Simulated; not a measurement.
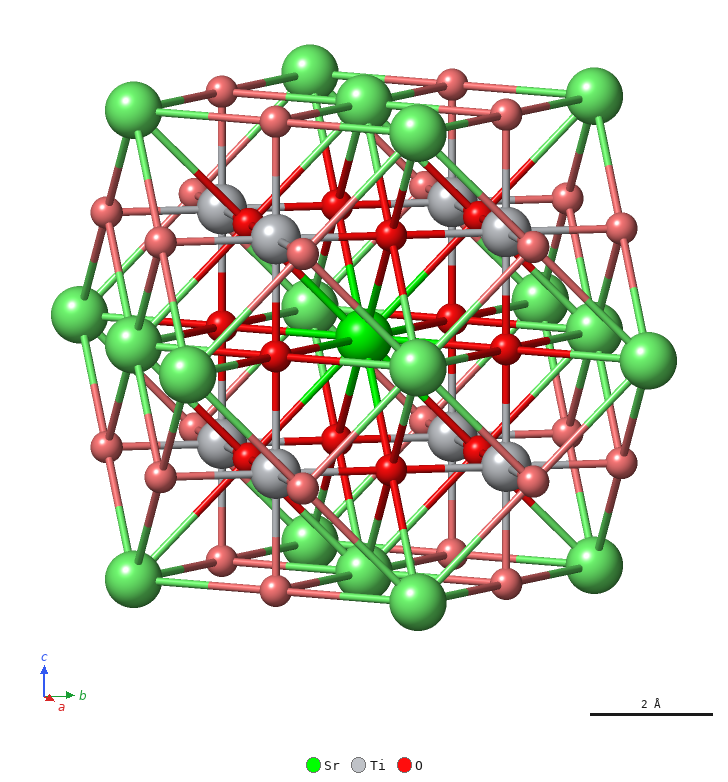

Figure 1. The input geometry (ball-and-stick view of the cell of the calculation, seen slightly off an axis; neighbours outside the cell are drawn fainter).

SrTiO3: single-point calculation

System: SrTiO3 (5 atoms in the cell).
Method: DFT PBEsol, scalar-relativistic, plane waves, PAW, no spin polarisation.

The structure derives from an entry of the Crystallography Open Database.

## Input file
```yaml
crystal:
  lattice:
    - [3.8911204493, 0.0, 0.0]
    - [0.0, 3.8911204493, 0.0]
    - [0.0, 0.0, 3.8911204493]
  atoms:
    - { symbol: Sr, position: [0.5, 0.5, 0.5] }
    - { symbol: Ti, position: [0.0, 0.0, 0.0] }
    - { symbol: O, position: [0.5, 0.0, 0.0] }
    - { symbol: O, position: [0.0, 0.5, 0.0] }
    - { symbol: O, position: [0.0, 0.0, 0.5] }
basis:
  ecutwfc: 420
kpoints:
  mp_grid: { grid: [8, 8, 8] }
  band_path: { path: [VBM, CBM], npoints: 2 }
hamiltonian:
  xc: pbesol
scf:
  occupations: { method: gaussian, width: 0.02 }
output:
  forces: true
  stress: true
  eigenvalues: true
```

Run on 4 threads of Intel Xeon @ 2.50GHz (Skylake/Cascade Lake), 189 GiB of memory available, shared host.

Launch command:
```bash
dft run input.yaml --threads 4 --pin off --max-ram 10240MiB --backend cpu --events-out ev --progress --plain --runs-dir out
```

## What the program printed
```
Engine: dft, x86_64-unknown-linux-gnu
Pseudopotentials: kind: paw
Pseudopotential: Sr, paw, valence charge 10, recommended cutoff 420 eV (normal), Sr.paw
Pseudopotential: Ti, paw, valence charge 12, recommended cutoff 420 eV (normal), Ti.paw
Pseudopotential: O, paw, valence charge 6, recommended cutoff 420 eV (normal), O.paw
Functional definition: PBEsol
  exchange = pbesol_x
  correlation = pbesol_c
Crystal: 5 atoms, lattice volume = 58.915 Å³
Basis set: ecut = 420 eV, 1189 PW (Γ), exchange–correlation on 54×54×54 points (8 copies of the dense FFT grid, shifted against one another)
Bands: 25, of which v1, the nominal top of the filled ones, is band 20 counted from 1 (19 counted from 0)
Symmetry: 48 space group operations
Space group: Pm-3m (ITA 221), of the structure as read, at distance tolerance 3.9e-5 Å
k-points: 35 of 512
Non-local potential: Sr, projectors of the file, l = 0: 3, l = 1: 2, l = 2: 2
Non-local potential: Ti, projectors of the file, l = 0: 3, l = 1: 2, l = 2: 3, l = 3: 1
Non-local potential: O, projectors of the file, l = 0: 2, l = 1: 2, l = 2: 1
PAW form: soft (Blöchl's): semilocal exchange-correlation on the pseudo side does not see the compensation charge
PAW frozen core: Sr, regenerated for the run's functional, and the local potential with it (the file was generated under x = pbe(κ = 0.804, μ = 0.2195149727645171), c = pbe(β = 0.06672455060314922))
PAW frozen core: Ti, regenerated for the run's functional, and the local potential with it (the file was generated under x = pbe(κ = 0.804, μ = 0.2195149727645171), c = pbe(β = 0.06672455060314922))
PAW frozen core: O, regenerated for the run's functional, and the local potential with it (the file was generated under x = pbe(κ = 0.804, μ = 0.2195149727645171), c = pbe(β = 0.06672455060314922))
PAW one-centre angular grid: Sr, 110 points (default); XC on 64 Gauss nodes
PAW one-centre angular grid: Ti, 590 points (default); XC on 64 Gauss nodes
PAW one-centre angular grid: O, 110 points (default); XC on 64 Gauss nodes
Initial density: superposition of atomic densities (neutral atoms: chi_scale 0, normalization atom), corrected by the library's trained network
Initial wavefunctions: pseudopotential atomic-orbital guess
Functional: x = pbesol(κ = 0.804, μ = 0.12345679012345678), c = pbesol(β = 0.046)
SCF iter   1: F=—  HF=-7657.273097 eV  |F-HF|=—  |Δ(HF+E_count)|=         —  Δρ=1.69e-2  dr2=1.42e-1  ethr=1.77e-3  ⟨swp⟩=7.5  Hψ=4658  notcnv=0
preconditioner: auto → Resta (q_TF=auto, 2.558 Å⁻¹)  ε∞=5.7  [insulator: Δε(μ)=1.653 eV  Ē_g=12.253 eV  σ=0.020 eV  W_gap=1.00  n_scr=18 (ndim 8)  ℏωp=26.5 eV  f_vac=0.000  D(μ)=0.00/eV (n_scr^D=0)  ε∞_Penn≈5.7]
SCF iter   2: F=—  HF=-7657.244798 eV  |F-HF|=—  |Δ(HF+E_count)|=   2.83e-2  Δρ=4.28e-3  dr2=1.22e-2  ethr=3.55e-4  ⟨swp⟩=2.0  Hψ=1542  notcnv=0  defer=34
SCF iter   3: F=—  HF=-7657.242891 eV  |F-HF|=—  |Δ(HF+E_count)|=   1.91e-3  Δρ=1.38e-3  dr2=1.21e-3  ethr=3.05e-5  ⟨swp⟩=2.0  Hψ=1285  notcnv=0  defer=35
SCF iter   4: F=—  HF=-7657.242738 eV  |F-HF|=—  |Δ(HF+E_count)|=   1.53e-4  Δρ=1.35e-4  dr2=4.70e-6  ethr=3.02e-6  ⟨swp⟩=2.0  Hψ=1245  notcnv=0  defer=35
SCF iter   5: F=—  HF=-7657.242988 eV  |F-HF|=—  |Δ(HF+E_count)|=   2.50e-4  Δρ=2.96e-5  dr2=3.16e-7  ethr=1.17e-8  ⟨swp⟩=2.0  Hψ=1529  notcnv=0  defer=35
SCF iter   6: F=-7657.242988 eV  HF=-7657.242988 eV  |F-HF|=2.08e-8  |Δ(HF+E_count)|=   3.32e-7  Δρ=5.94e-6  dr2=2.21e-8  ethr=2.50e-10  ⟨swp⟩=9.8  Hψ=4248  notcnv=0
SCF 1 converged in 6 iterations: F = -7657.242988 eV  dr2 = 2.21e-8
  greatest PAW one-centre occupation: 0.999 electrons in one spin orbital (limit 2), on the Ti atom at site 1 (counted from 0), in its partial waves of l = 0
```

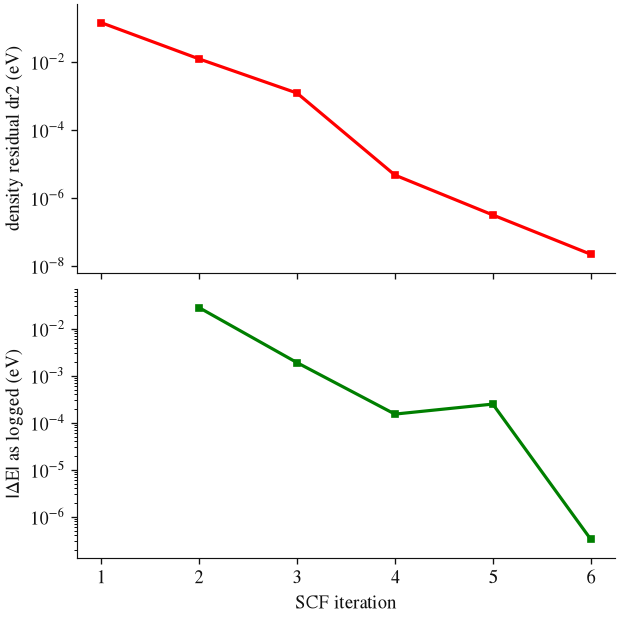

Figure 2. Convergence of the self-consistent field: density residual dr2 and size of the energy change against the SCF iteration. The residual falls at every step.

```
NSCF: frozen V_eff on 20 k-points
NSCF: frozen V_eff on 20 k-points
NSCF: frozen V_eff on 20 k-points
NSCF: frozen V_eff on 20 k-points
NSCF: frozen V_eff on 4 k-points
NSCF: frozen V_eff on 6 k-points
NSCF: frozen V_eff on 6 k-points
NSCF: frozen V_eff on 6 k-points
NSCF: frozen V_eff on 6 k-points
NSCF: frozen V_eff on 3 k-points
NSCF: frozen V_eff on 3 k-points
SCF converged after 6 iterations
Free energy (F): -7657.242988 eV
Harris-Foulkes:  -7657.242988 eV  (|F-HF|=2.08e-8)
Internal energy: -7657.242988 eV  (E = F + TS)
E sigma→0 (E₀):  -7657.242988 eV
Fermi energy:    10.930069 eV
--- Per-component energies (eV) ---
  E_band       = -202.080041
  E_kinetic    = 1046.211884
  E_local      = -2367.035523  (includes V_loc(G=0)·N_el)
  E_nonlocal   = 351.496983
  E_hartree    = 825.558293
  E_xc         = -491.039939
  E_vxc        = -569.042997  (∫ρ·V_xc dr)
  E_paw        = -4121.206414  (= ΣΔE_a)
  E_vpaw       = -314.837198  (= ΣTr[D̂ρ^β])
  E_aug_tail   = 0.007591  (compensation charges beyond the density's cutoff)
  E_ewald      = -2901.615459
  E_core_change = 0.379595  (= ΣΔE_core)
  E_smearing   = -0.000000  (= −TS)
  E_closure    = -0.000000  (closes the sum)
  Σ components = -7657.242988   (vs F -7657.242988, Δ=0.00e0)
--- Forces (eV/Å), atoms counted from 1 ---
  atom   1  Sr     0.00000000    -0.00000000    -0.00000000
  atom   2  Ti    -0.00000000    -0.00000000    -0.00000000
  atom   3  O     -0.00000000    -0.00000000     0.00000000
  atom   4  O      0.00000000    -0.00000000     0.00000000
  atom   5  O      0.00000000     0.00000000     0.00000000
  max |Σ_I F_I| component: 3.27e-29 eV/Å
--- Stress (GPa, compression-positive) ---
       -0.002383       0.000000       0.000000
        0.000000      -0.002383       0.000000
        0.000000       0.000000      -0.002383
  P = ⅓ Tr σ = -0.0024 GPa (-0.024 kbar)
--- Band table (eV; the first three rows and the last of 35) ---
  k-point 0: bands = ["-46.0801", "-22.5438", "-22.4674", "-22.4674", "-22.4674", "-7.3855", "-6.3717", "-6.3717", "-4.5717", "-4.5717", "-4.5717", "7.1523", "7.1523", "7.1523", "8.7957", "8.7957", "8.7957", "9.6626", "9.6626", "9.6626", "11.8560", "11.8560", "11.8560", "14.4592", "14.4592"]
  k-point 1: bands = ["-46.0799", "-22.5658", "-22.4669", "-22.4669", "-22.4528", "-7.3909", "-6.3743", "-6.3655", "-4.5642", "-4.5642", "-4.4630", "6.9438", "7.1392", "7.1392", "8.5854", "8.5854", "8.6524", "9.1762", "9.5609", "9.5609", "11.8810", "12.2229", "12.2229", "14.4650", "14.9269"]
  k-point 2: bands = ["-46.0794", "-22.6063", "-22.4657", "-22.4657", "-22.4297", "-7.4562", "-6.3505", "-6.2858", "-4.5459", "-4.5459", "-4.2344", "6.4211", "7.1129", "7.1129", "8.1398", "8.1398", "8.3051", "8.3377", "9.4139", "9.4139", "11.9429", "12.9615", "12.9615", "14.4728", "15.7696"]
  k-point 34: bands = ["-46.0759", "-22.5366", "-22.5366", "-22.5366", "-22.4768", "-5.9797", "-5.9797", "-5.9797", "-4.8624", "-4.8624", "-4.8624", "5.3019", "5.7810", "5.7810", "6.2072", "6.2072", "6.2072", "10.0041", "10.0041", "10.0041", "14.5691", "14.5691", "14.5691", "16.9417", "16.9417"]
```

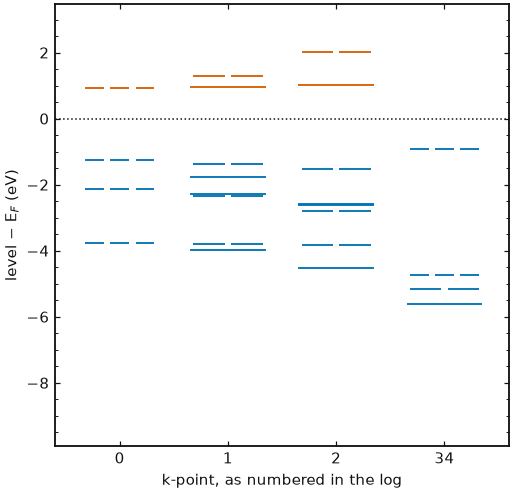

Figure 3. Kohn–Sham levels near the Fermi level (dotted) at the few k-points that the log prints; levels within 0.02 eV of each other stand side by side. Among these points the highest filled and lowest empty levels are 1.85 eV apart, which is the gap on the mesh.

## Key numbers

- outcome: converged
- space group (tolerance 0.01 Å): Pm-3m (221)
- electrons treated: 40
- free energy: −7657.2430 eV
- Fermi energy: 10.930 eV
- gap on the k-point mesh: 1.85 eV
- gap on the band path: 1.85 eV
- pressure: 0.00 GPa
- largest force (length of the vector): under 0.001 eV/Å
- wall time: 4.7 s (CPU time 14 s)
- peak memory: 0.41 GiB
